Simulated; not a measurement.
**Single-point calculation, with input and output: Ni2Si**

The run: single-point calculation of Ni2Si (P2₁/m, 12 atoms in the cell). Method and program: DFT PBE, scalar-relativistic, plane waves, PAW, no spin polarisation.

The structure derives from a Materials Project entry. It belongs to a series of runs on one base structure; here: band edges of the strained film's bulk.

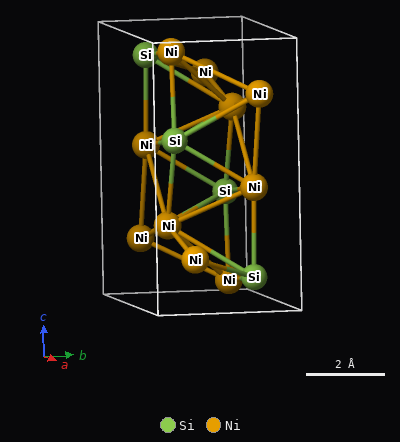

**Figure 1.** The structure as given in the input (ball-and-stick view of the cell of the calculation, set on other vectors, seen slightly off an axis). An atom can appear more than once, as a periodic image.

## The input
```yaml
crystal:
  lattice:
    - [3.8679403894, 0.0, 0.0]
    - [0.0, 11.6037976782, 0.0233484245]
    - [0.0, -3.871224664, 2.9258453333]
  atoms:
    - { symbol: Si, position: [0.25, 0.613270519, 0.5216977741] }
    - { symbol: Si, position: [0.75, 0.386729481, 0.4783022259] }
    - { symbol: Si, position: [0.25, 0.8886798646, 0.5754361765] }
    - { symbol: Si, position: [0.75, 0.1113201354, 0.4245638235] }
    - { symbol: Ni, position: [0.25, 0.2900915804, 0.0351967153] }
    - { symbol: Ni, position: [0.75, 0.7099084196, 0.9648032847] }
    - { symbol: Ni, position: [0.25, 0.2037469862, 0.3644635355] }
    - { symbol: Ni, position: [0.75, 0.7962530138, 0.6355364645] }
    - { symbol: Ni, position: [0.25, 0.9371073827, 0.2021680067] }
    - { symbol: Ni, position: [0.75, 0.0628926173, 0.7978319933] }
    - { symbol: Ni, position: [0.25, 0.5565138635, 0.9386168826] }
    - { symbol: Ni, position: [0.75, 0.4434861365, 0.0613831174] }
basis:
  ecutwfc: 420
kpoints:
  mp_grid: { grid: [9, 3, 12] }
hamiltonian:
  xc: pbe
scf:
  occupations: { method: gaussian, width: 0.1 }
output:
  forces: true
  stress: true
  eigenvalues: true
```

Run on 8 threads of Arm Neoverse V2, 24 GiB of memory available, shared host.

Launch command:
```bash
dft run input.yaml --threads 8 --pin off --max-ram 20480MiB --backend cpu --events-out ev --progress --plain --runs-dir out
```

## Log
```
Engine: dft, aarch64-unknown-linux-gnu
Pseudopotentials: kind: paw
Pseudopotential: Si, paw, valence charge 4, recommended cutoff 420 eV (normal), Si.paw
Pseudopotential: Ni, paw, valence charge 18, recommended cutoff 420 eV (normal), Ni.paw
Functional definition: PBE
  parameter kappa = 0.804
  parameter beta = 0.06672455060314922
  exchange = pbe_x(kappa = kappa, mu = beta*pi^2/3)
  correlation = pbe_c(beta = beta)
Crystal: 12 atoms, lattice volume = 131.670 Å³
Basis set: ecut = 420 eV, 2599 PW (Γ), exchange–correlation on 54×160×72 points (8 copies of the dense FFT grid, shifted against one another)
Bands: 96, of which v1, the nominal top of the filled ones, is band 80 counted from 1 (79 counted from 0)
Symmetry: 4 space group operations
Space group: P21/m (ITA 11), of the structure as read, at distance tolerance 5.1e-5 Å
k-points: 95 of 324
Non-local potential: Si, projectors of the file, l = 0: 2, l = 1: 2, l = 2: 2
Non-local potential: Ni, projectors of the file, l = 0: 3, l = 1: 2, l = 2: 3, l = 3: 1
PAW form: soft (Blöchl's): semilocal exchange-correlation on the pseudo side does not see the compensation charge
PAW one-centre angular grid: Si, 110 points (default); XC on 64 Gauss nodes
PAW one-centre angular grid: Ni, 590 points (default); XC on 64 Gauss nodes
Initial density: superposition of atomic densities (neutral atoms: chi_scale 0, normalization atom), corrected by the library's trained network
Initial wavefunctions: pseudopotential atomic-orbital guess
Functional: x = pbe(κ = 0.804, μ = 0.2195149727645171), c = pbe(β = 0.06672455060314922)
SCF iter   1: F=—  HF=-49267.337804 eV  |F-HF|=—  |Δ(HF+E_count)|=         —  Δρ=8.87e-3  dr2=6.95e-2  ethr=1.77e-3  ⟨swp⟩=5.1  Hψ=32060  notcnv=0  defer=53
preconditioner: auto → Kerker (q_TF=auto, 2.818 Å⁻¹)  [metal: Δε(μ)=0.002 eV  Ē_g=7.166 eV  σ=0.100 eV  W_gap=0.01  n_scr=52 (ndim 8)  ℏωp=31.7 eV  f_vac=0.000  D(μ)=5.66/eV (n_scr^D=46)]
SCF iter   2: F=—  HF=-49267.333252 eV  |F-HF|=—  |Δ(HF+E_count)|=   4.55e-3  Δρ=3.29e-3  dr2=1.08e-2  ethr=4.35e-5  ⟨swp⟩=2.0  Hψ=11324  notcnv=0  defer=194
SCF iter   3: F=—  HF=-49267.332994 eV  |F-HF|=—  |Δ(HF+E_count)|=   2.59e-4  Δρ=7.98e-4  dr2=1.14e-3  ethr=6.73e-6  ⟨swp⟩=1.1  Hψ=8294  notcnv=0  defer=194
SCF iter   4: F=—  HF=-49267.332983 eV  |F-HF|=—  |Δ(HF+E_count)|=   1.05e-5  Δρ=2.35e-4  dr2=1.34e-4  ethr=7.14e-7  ⟨swp⟩=2.2  Hψ=12805  notcnv=0  defer=194
SCF iter   5: F=—  HF=-49267.332971 eV  |F-HF|=—  |Δ(HF+E_count)|=   1.24e-5  Δρ=1.67e-4  dr2=4.09e-5  ethr=8.35e-8  ⟨swp⟩=2.1  Hψ=12329  notcnv=0  defer=194
SCF iter   6: F=—  HF=-49267.333160 eV  |F-HF|=—  |Δ(HF+E_count)|=   1.89e-4  Δρ=5.43e-5  dr2=5.36e-6  ethr=2.55e-8  ⟨swp⟩=2.0  Hψ=12004  notcnv=0  defer=194
SCF iter   7: F=—  HF=-49267.333160 eV  |F-HF|=—  |Δ(HF+E_count)|=   3.16e-7  Δρ=1.28e-5  dr2=7.59e-7  ethr=3.35e-9  ⟨swp⟩=2.4  Hψ=15198  notcnv=0  defer=194
SCF iter   8: F=-49267.333160 eV  HF=-49267.333160 eV  |F-HF|=3.00e-8  |Δ(HF+E_count)|=   8.76e-8  Δρ=4.76e-6  dr2=3.62e-8  ethr=6.25e-11  ⟨swp⟩=7.9  Hψ=45202  notcnv=0
SCF 1 converged in 8 iterations: F = -49267.333160 eV  dr2 = 3.62e-8
  greatest PAW one-centre occupation: 1.001 electrons in one spin orbital (limit 2), on the Ni atom at site 7 (counted from 0), in its partial waves of l = 1
```

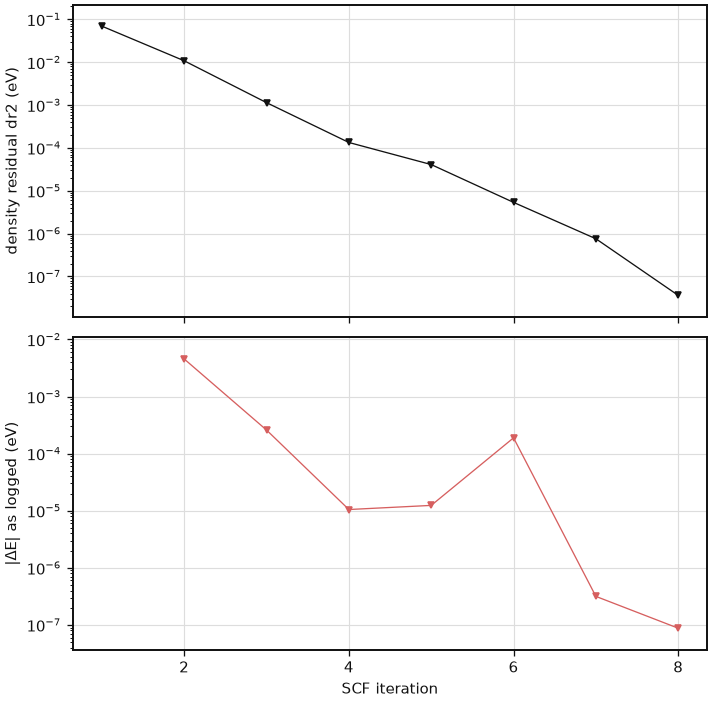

**Figure 2.** Convergence of the self-consistent field: density residual dr2 and size of the energy change against the SCF iteration. The residual falls at every step.

```
SCF converged after 8 iterations
Free energy (F): -49267.333160 eV
Harris-Foulkes:  -49267.333160 eV  (|F-HF|=3.00e-8)
Internal energy: -49267.304763 eV  (E = F + TS)
E sigma→0 (E₀):  -49267.318961 eV
Entropy (-TS):   -0.028397 eV (-2.366 meV/atom)
Fermi energy:    17.087258 eV
--- Per-component energies (eV) ---
  E_band       = -2304.262901
  E_kinetic    = 2456.005112
  E_local      = -31867.016320  (includes V_loc(G=0)·N_el)
  E_nonlocal   = 5196.899676
  E_hartree    = 13616.963920
  E_xc         = -911.170549
  E_vxc        = -1078.345983  (∫ρ·V_xc dr)
  E_paw        = -15106.544614  (= ΣΔE_a)
  E_vpaw       = -4245.752658  (= ΣTr[D̂ρ^β])
  E_aug_tail   = 0.003960  (compensation charges beyond the density's cutoff)
  E_ewald      = -22652.445947
  E_smearing   = -0.028397  (= −TS)
  E_closure    = -0.000000  (closes the sum)
  Σ components = -49267.333160   (vs F -49267.333160, Δ=0.00e0)
--- Forces (eV/Å), atoms counted from 1 ---
  atom   1  Si     0.00000000    -0.00035336    -0.00034654
  atom   2  Si     0.00000000     0.00035336     0.00034654
  atom   3  Si     0.00000000    -0.00001934     0.00022644
  atom   4  Si     0.00000000     0.00001934    -0.00022644
  atom   5  Ni     0.00000000    -0.00005457     0.00002291
  atom   6  Ni     0.00000000     0.00005457    -0.00002291
  atom   7  Ni     0.00000000    -0.00050683     0.00031549
  atom   8  Ni     0.00000000     0.00050683    -0.00031549
  atom   9  Ni     0.00000000     0.00000894    -0.00023993
  atom  10  Ni     0.00000000    -0.00000894     0.00023993
  atom  11  Ni     0.00000000     0.00026471     0.00039238
  atom  12  Ni     0.00000000    -0.00026471    -0.00039238
  max |Σ_I F_I| component: 5.42e-20 eV/Å
--- Stress (GPa, compression-positive) ---
       -5.588099       0.000000       0.000000
        0.000000       7.467948       0.014965
        0.000000       0.014966       0.003123
  P = ⅓ Tr σ = 0.6277 GPa (6.277 kbar)
--- Band table (eV; the first three rows and the last of 95) ---
  k-point 0: bands = ["-86.4352", "-86.4320", "-86.3792", "-86.3744", "-86.2558", "-86.2554", "-86.2412", "-86.2412", "-46.8953", "-46.8925", "-46.8675", "-46.8655", "-46.8593", "-46.8398", "-46.8215", "-46.8001", "-46.7965", "-46.7691", "-46.7445", "-46.7396", "-46.7381", "-46.7220", "-46.6866", "-46.6861", "-46.6837", "-46.6783", "-46.6502", "-46.6481", "-46.6249", "-46.6176", "-46.5651", "-46.5650", "4.4408", "7.0033", "7.1365", "9.2316", "10.7096", "11.0233", "11.8571", "12.0945", "12.2812", "12.6052", "12.7301", "12.9342", "12.9602", "13.0753", "13.1342", "13.3173", "13.6271", "13.6594", "13.8381", "13.8766", "13.9659", "14.1536", "14.3301", "14.5386", "14.5493", "14.8105", "14.8638", "14.8953", "14.9126", "15.0274", "15.1778", "15.2149", "15.2967", "15.3083", "15.3468", "15.4498", "15.5849", "15.6319", "15.7256", "15.7410", "15.7498", "15.9736", "16.0256", "16.0849", "16.1097", "16.2866", "16.6426", "17.1403", "17.8619", "18.3410", "18.9638", "19.2900", "19.4633", "19.6283", "20.0162", "20.1034", "21.1106", "21.5346", "21.8809", "22.4719", "23.0540", "23.1083", "23.3002", "24.5087"]
  k-point 1: bands = ["-86.4352", "-86.4320", "-86.3792", "-86.3744", "-86.2556", "-86.2553", "-86.2414", "-86.2413", "-46.8955", "-46.8923", "-46.8676", "-46.8653", "-46.8594", "-46.8399", "-46.8211", "-46.8014", "-46.7955", "-46.7693", "-46.7444", "-46.7397", "-46.7379", "-46.7221", "-46.6867", "-46.6860", "-46.6822", "-46.6776", "-46.6505", "-46.6476", "-46.6246", "-46.6174", "-46.5666", "-46.5664", "4.5566", "6.4185", "7.7654", "9.0462", "10.7703", "10.9562", "11.6059", "12.1029", "12.3043", "12.6257", "12.8171", "12.8628", "12.9668", "13.0735", "13.2867", "13.2965", "13.5791", "13.6364", "13.7507", "13.9396", "13.9684", "14.2599", "14.2934", "14.4359", "14.4630", "14.7745", "14.8387", "14.9052", "14.9691", "15.1623", "15.1787", "15.2697", "15.2819", "15.3554", "15.4010", "15.5528", "15.5612", "15.6156", "15.7103", "15.7377", "15.8112", "15.9515", "15.9901", "16.1685", "16.2725", "16.3122", "16.5345", "17.1657", "18.0237", "18.1668", "18.5794", "18.6766", "19.9184", "20.0212", "20.2747", "20.3656", "20.8551", "21.3146", "22.0554", "22.5447", "22.7111", "23.0440", "23.3708", "24.1466"]
  k-point 2: bands = ["-86.4352", "-86.4320", "-86.3792", "-86.3744", "-86.2552", "-86.2550", "-86.2417", "-86.2417", "-46.8960", "-46.8917", "-46.8679", "-46.8649", "-46.8594", "-46.8400", "-46.8202", "-46.8028", "-46.7947", "-46.7696", "-46.7440", "-46.7398", "-46.7377", "-46.7225", "-46.6869", "-46.6858", "-46.6781", "-46.6754", "-46.6510", "-46.6469", "-46.6235", "-46.6169", "-46.5708", "-46.5705", "4.8985", "5.9173", "8.2184", "8.6945", "10.4406", "10.9245", "11.7391", "12.1776", "12.3641", "12.6039", "12.6152", "12.8036", "12.9403", "13.1254", "13.2954", "13.3928", "13.5499", "13.6453", "13.7451", "13.7628", "14.0276", "14.2066", "14.3661", "14.4205", "14.5234", "14.7199", "14.8629", "14.8677", "15.0476", "15.1770", "15.2406", "15.2862", "15.3394", "15.3728", "15.4539", "15.5615", "15.6072", "15.6260", "15.7506", "15.7799", "15.8430", "16.0146", "16.0384", "16.2482", "16.2715", "16.4393", "16.7409", "17.2511", "17.5994", "18.0596", "18.4117", "18.6131", "19.8088", "20.0212", "20.6406", "20.7066", "20.9364", "21.3123", "22.2751", "22.3119", "22.4904", "23.0497", "23.4816", "23.9819"]
  k-point 94: bands = ["-86.4338", "-86.4333", "-86.3771", "-86.3763", "-86.2556", "-86.2555", "-86.2414", "-86.2414", "-46.8946", "-46.8941", "-46.8670", "-46.8666", "-46.8561", "-46.8529", "-46.8074", "-46.8035", "-46.7870", "-46.7832", "-46.7438", "-46.7428", "-46.7363", "-46.7346", "-46.6849", "-46.6837", "-46.6771", "-46.6768", "-46.6478", "-46.6472", "-46.6198", "-46.6187", "-46.5667", "-46.5665", "6.2992", "6.9680", "8.1512", "8.5927", "10.1094", "10.4700", "11.5100", "11.6019", "12.3996", "12.4688", "12.6191", "12.7762", "13.1198", "13.1524", "13.4222", "13.5078", "13.7034", "13.8126", "13.9427", "13.9921", "14.1827", "14.3017", "14.3736", "14.4061", "14.4304", "14.5155", "14.6070", "14.6843", "14.8201", "14.8820", "14.9280", "14.9625", "14.9973", "15.0381", "15.1547", "15.2904", "15.3918", "15.4839", "15.5162", "15.5378", "15.6238", "15.6841", "15.8891", "15.9671", "16.1403", "16.1795", "16.3616", "16.3993", "17.4896", "17.6505", "18.0891", "18.4780", "18.7435", "19.0976", "19.5465", "19.7625", "20.5898", "20.9835", "21.7445", "22.0797", "23.4344", "24.2086", "24.4279", "24.6809"]
```

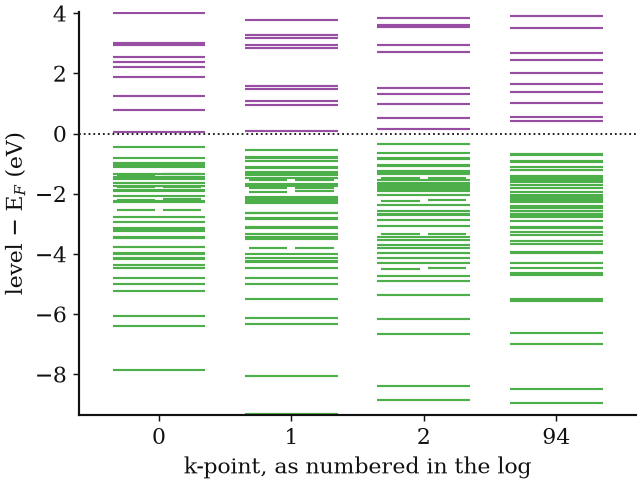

**Figure 3.** Kohn–Sham levels near the Fermi level (dotted) at the few k-points that the log prints; levels within 0.02 eV of each other stand side by side. The system is metallic on the full mesh.

## Summary

- outcome: converged
- space group (tolerance 0.01 Å): P2₁/m (11)
- electrons treated: 160
- free energy: −49267.3332 eV
- Fermi energy: 17.087 eV
- gap on the k-point mesh: none (metallic)
- pressure: 0.63 GPa
- largest force (length of the vector): 0.001 eV/Å
- wall time: 9.7 s (CPU time 75 s)
- peak memory: 1.4 GiB

## Notes

The run has no spin polarisation, so a magnetic state may lie lower.
